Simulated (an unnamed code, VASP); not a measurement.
# HfS2 in two plane-wave programs

One calculation is typed for both programs; each brings its own data sets and cutoff. How far apart do they land?

Main program and level: unnamed code; plane waves, with VASP 6.6.1 beside it; band structure at HSE06, spin-orbit coupling.

## Step 1: The structure

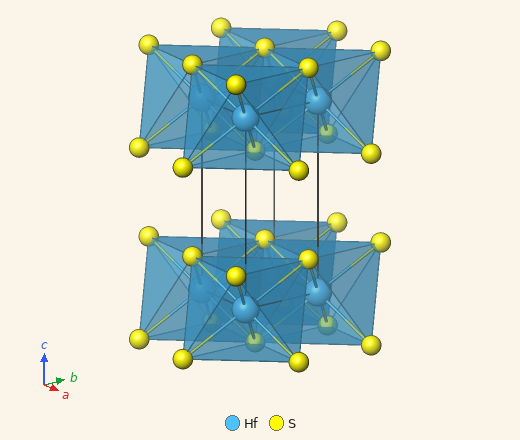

The cell as given, slightly off an axis (hafnium blue, sulfur yellow). Some periodic images of atoms are drawn too.

Coordinates:

```cif
data_structure
_symmetry_space_group_name_H-M 'P 1'
_symmetry_Int_Tables_number 1
_cell_length_a 3.6397
_cell_length_b 3.6397
_cell_length_c 6.0556
_cell_angle_alpha 90.000
_cell_angle_beta 90.000
_cell_angle_gamma 120.000
_cell_volume 69.47
loop_
_atom_site_label
_atom_site_type_symbol
_atom_site_fract_x
_atom_site_fract_y
_atom_site_fract_z
_atom_site_occupancy
Hf1 Hf 0.00000 0.00000 0.00000 1
S2 S 0.66667 0.33333 0.76395 1
S3 S 0.33333 0.66667 0.23605 1
```

## Step 2: VASP: band structure, HSE06, spin-orbit coupling

Levels along a path test the potential and the projectors away from the mesh points.

Lines of VASP's logs that name or quote its potential files are left out.

INCAR

```
SYSTEM = HfS2
PREC = Accurate
ENCUT = 400
EDIFF = 1E-06
NELM = 100
ISMEAR = 0
SIGMA = 0.02
LREAL = .FALSE.
ALGO = Normal
LHFCALC = .TRUE.
AEXX = 0.25
GGA = PE
HFSCREEN = 0.2
LASPH = .TRUE.
LNONCOLLINEAR = .TRUE.
MAGMOM = 0 0 0 0 0 0 0 0 0
NBANDS = 34
GGA_COMPAT = .FALSE.
LSORBIT = .TRUE.
LMAXMIX = 4
PRECFOCK = Fast
LORBIT = 11
LWAVE = .FALSE.
LCHARG = .FALSE.
KPAR = 4
```

POSCAR

```
HfS2
1.0
    3.6396641800      0.0000000000      0.0000000000
   -1.8198320900      3.1520416411      0.0000000000
    0.0000000000      0.0000000000      6.0555624700
Hf S
1 2
Direct
    0.0000000000      0.0000000000      0.0000000000
    0.6666666700      0.3333333300      0.7639520500
    0.3333333300      0.6666666700      0.2360479500
```

KPOINTS

```
Automatic mesh
0
Gamma
4 4 3
0 0 0
```

KPOINTS_OPT

```
Line mode
6
Line-mode
Reciprocal
  0.00000000   0.00000000   0.00000000 GAMMA
  0.50000000   0.00000000   0.00000000 M

  0.50000000   0.00000000   0.00000000 M
  0.33333333   0.33333333   0.00000000 K

  0.33333333   0.33333333   0.00000000 K
  0.00000000   0.00000000   0.00000000 GAMMA

  0.00000000   0.00000000   0.00000000 GAMMA
  0.00000000   0.00000000   0.50000000 A

  0.00000000   0.00000000   0.50000000 A
  0.50000000   0.00000000   0.50000000 L

  0.50000000   0.00000000   0.50000000 L
  0.33333333   0.33333333   0.50000000 H

  0.33333333   0.33333333   0.50000000 H
  0.00000000   0.00000000   0.50000000 A

  0.50000000   0.00000000   0.50000000 L
  0.50000000   0.00000000   0.00000000 M

  0.33333333   0.33333333   0.00000000 K
  0.33333333   0.33333333   0.50000000 H
```

Potentials, in the order of the species: Hf_pv and S (PBE family, release 64).

Launch:

```console
> mpirun -np 4 vasp_ncl
```

Numbers of over 12 decimals in the logs are rounded to 6 here.

Output:

```text
[banner, memory and clock lines left out]
running    4 mpi-ranks, on    1 nodes
 distrk:  each k-point on    1 cores,    4 groups
 distr:  one band on    1 cores,    1 groups

 POSCAR found type information on POSCAR HfS
 POSCAR found :  2 types and       3 ions
 LDA part: xc-table for (Slater+PW92), standard interpolation
 found WAVECAR, reading the header
 POSCAR, INCAR and KPOINTS ok, starting setup
 FFT: planning ... GRIDC
 FFT: planning ... GRID_SOFT
 FFT: planning ... GRID
 reading WAVECAR
 the WAVECAR file was read successfully
 initial charge from wavefunction
 entering main loop
       N       E                     dE             d eps       ncg     rms          rms(c)
DAV:   1    -0.276145770049E+02   -0.27615E+02   -0.42996E-01   662   0.438E+00    0.218E+00
DAV:   2    -0.276077809096E+02    0.67961E-02   -0.35145E-02   654   0.131E+00    0.166E+00
DAV:   3    -0.276057190990E+02    0.20618E-02   -0.12389E-02   640   0.724E-01    0.163E+00
DAV:   4    -0.276056896813E+02    0.29418E-04   -0.16009E-03   720   0.271E-01    0.113E+00
DAV:   5    -0.276054908489E+02    0.19883E-03   -0.37097E-04   714   0.106E-01    0.671E-01
DAV:   6    -0.276054808090E+02    0.10040E-04   -0.15988E-04   732   0.640E-02    0.370E-01
DAV:   7    -0.276054762243E+02    0.45847E-05   -0.11322E-05   730   0.233E-02    0.218E-01
DAV:   8    -0.276054749661E+02    0.12582E-05   -0.34428E-06   674   0.137E-02    0.135E-01
DAV:   9    -0.276054754506E+02   -0.48450E-06   -0.10136E-06   644   0.712E-03
   1 F= -.27605475E+02 E0= -.27605475E+02  d E =-.555737E-60  mag=     0.0000     0.0000     0.0000
 Start KPOINTS_OPT (optional k-point list driver)
k-point batch [1-9\54]
       N       E                     dE             ncg
DAV:   1    -0.847133857873E+03   -0.43849E+04      652
DAV:   2    -0.195497439330E+04   -0.11078E+04      740
DAV:   3    -0.206131990894E+04   -0.10635E+03      776
DAV:   4    -0.206499094993E+04   -0.36710E+01      790
DAV:   5    -0.206508660335E+04   -0.95653E-01      780
DAV:   6    -0.206508928633E+04   -0.26830E-02      782
DAV:   7    -0.206508936113E+04   -0.74801E-04      760
DAV:   8    -0.206508936386E+04   -0.27328E-05      684
DAV:   9    -0.206508936400E+04   -0.13056E-06      512
[...]
k-point batch [46-54\54]
       N       E                     dE             ncg
DAV:   1    -0.923021971457E+03   -0.71632E+04      668
DAV:   2    -0.199992383991E+04   -0.10769E+04      768
DAV:   3    -0.209646438218E+04   -0.96541E+02      760
DAV:   4    -0.209892419996E+04   -0.24598E+01      782
DAV:   5    -0.209897336172E+04   -0.49162E-01      762
DAV:   6    -0.209897466529E+04   -0.13036E-02      772
DAV:   7    -0.209897470032E+04   -0.35023E-04      754
DAV:   8    -0.209897470153E+04   -0.12148E-05      640
DAV:   9    -0.209897470162E+04   -0.88864E-07      492
```

From OUTCAR (step 2):

```text
ion  position               nearest neighbor table
   1  0.000  0.000  0.000-   2 2.54   3 2.54   3 2.54   2 2.54   2 2.54   3 2.54
   2  0.667  0.333  0.764-   1 2.54   1 2.54   1 2.54
   3  0.333  0.667  0.236-   1 2.54   1 2.54   1 2.54

  LATTYP: Found a hexagonal cell.
 ALAT       =     3.6396641800
 C/A-ratio  =     1.6637695596

 Subroutine GETGRP returns: Found 12 space group operations
 (whereof 12 operations were pure point group operations)

The static configuration has the point symmetry D_3d.

 Found      9 irreducible k-points:

   k-points           NKPTS =      9   k-points in BZ     NKDIM =     48   number of bands    NBANDS=     34

   dimension x,y,z NGX =    24 NGY =   24 NGZ =   40
   dimension x,y,z NGXF=    48 NGYF=   48 NGZF=   80

   ENCUT  =  400.0 eV  29.40 Ry    5.42 a.u.   5.94  5.94  9.88*2*pi/ulx,y,z

   NELECT =      22.0000    total number of electrons

 k-points in reciprocal lattice and weights: Automatic mesh
   0.00000000  0.00000000  0.00000000       0.021
   0.25000000 -0.00000000  0.00000000       0.125
   0.50000000 -0.00000000  0.00000000       0.062
   0.25000000  0.25000000  0.00000000       0.125
   0.00000000  0.00000000  0.33333333       0.042
   0.25000000 -0.00000000  0.33333333       0.125
   0.00000000  0.25000000  0.33333333       0.125
   0.50000000 -0.00000000  0.33333333       0.125
   0.25000000  0.25000000  0.33333333       0.250

  exchange ACFDT corr.  =         0.00000000  see jH, gK, PRB 81, 115126

 average (electrostatic) potential at core
       1 -35.3950       2 -83.8773       3 -83.8773

 E-fermi :   2.5685

 k-point     1 :       0.0000    0.0000    0.0000
  band No.  band energies     occupation
    ...
     18       2.1163      1.00000
     19       2.3034      1.00000
     20       2.3034      1.00000
     21       2.3401      1.00000
     22       2.3401      1.00000
     23       5.1908      0.00000
     24       5.1908      0.00000
     25       5.2427      0.00000
     26       5.2427      0.00000
     27       6.0364      0.00000
    ...

 k-point     2 :       0.2500   -0.0000    0.0000
  band No.  band energies     occupation
    ...
     18      -0.4563      1.00000
     19       1.2377      1.00000
     20       1.2377      1.00000
     21       1.9078      1.00000
     22       1.9078      1.00000
     23       4.8649      0.00000
     24       4.8649      0.00000
     25       6.5492      0.00000
     26       6.5492      0.00000
     27       6.9183      0.00000
    ...

 k-point     3 :       0.5000   -0.0000    0.0000
  band No.  band energies     occupation
    ...
     18      -0.2947      1.00000
     19       0.3535      1.00000
     20       0.3535      1.00000
     21       0.9362      1.00000
     22       0.9362      1.00000
     23       4.4359      0.00000
     24       4.4359      0.00000
     25       7.3178      0.00000
     26       7.3178      0.00000
     27       7.5897      0.00000
    ...

  energy-cutoff  :      400.00
  volume of cell :       69.47
      direct lattice vectors                 reciprocal lattice vectors
     3.639664180  0.000000000  0.000000000     0.274750623  0.158627346  0.000000000
    -1.819832090  3.152041641  0.000000000     0.000000000  0.317254692  0.000000000
     0.000000000  0.000000000  6.055562470     0.000000000  0.000000000  0.165137426

 POSITION                                       TOTAL-FORCE (eV/Angst)
 -----------------------------------------------------------------------------------
      0.00000      0.00000      0.00000         0.000000      0.000000      0.000000
      1.81983      1.05068      4.62616        -0.000000     -0.000000      0.103588
     -0.00000      2.10136      1.42940         0.000000      0.000000     -0.103588
 -----------------------------------------------------------------------------------
    total drift:                               -0.000000     -0.000000      0.000001

  FREE ENERGIE OF THE ION-ELECTRON SYSTEM (eV)
  ---------------------------------------------------
  free  energy   TOTEN  =       -27.6054754506 eV

  energy  without entropy=      -27.6054754506  energy(sigma->0) =      -27.60547545

 Spin-Orbit-Coupling matrix elements
 Ion:    1  E_soc:     -1.2535872
 Ion:    2  E_soc:     -0.0028834
 Ion:    3  E_soc:     -0.0028834

 total charge
# of ion       s       p       d       tot
------------------------------------------
    1        0.316   6.614   1.356   8.287
    2        1.334   2.458   0.000   3.792
    3        1.334   2.458   0.000   3.792
--------------------------------------------------
tot          2.984  11.531   1.356  15.871

 magnetization (x)
# of ion       s       p       d       tot
------------------------------------------
    1        0.000  -0.000  -0.000  -0.000
    2        0.000  -0.000   0.000  -0.000
    3        0.000  -0.000   0.000  -0.000
--------------------------------------------------
tot          0.000  -0.000  -0.000  -0.000

 magnetization (y)
# of ion       s       p       d       tot
------------------------------------------
    1       -0.000   0.000   0.000  -0.000
    2        0.000  -0.000   0.000  -0.000
    3       -0.000  -0.000   0.000  -0.000
--------------------------------------------------
tot         -0.000  -0.000   0.000  -0.000

 magnetization (z)
# of ion       s       p       d       tot
------------------------------------------
    1        0.000   0.000   0.000   0.000
    2        0.000   0.000   0.000   0.000
    3        0.000   0.000   0.000   0.000
--------------------------------------------------
tot          0.000   0.000   0.000   0.000

[... 3 further parts left out ...]
```

(Continued in part 2 of 2.)

[Lines on the potential files, build, host, timing and source positions are cut from VASP's logs without a mark.]

[Logs are printed without paths, hosts, clocks, repeated set-up lines and the standing remarks that a program may print on its own settings, such as how far it seeks lower states.]

[Hosts, paths, dates, database ids (printed as entryN), source tags and the programs' standing remarks are cut or masked in the printed files.]
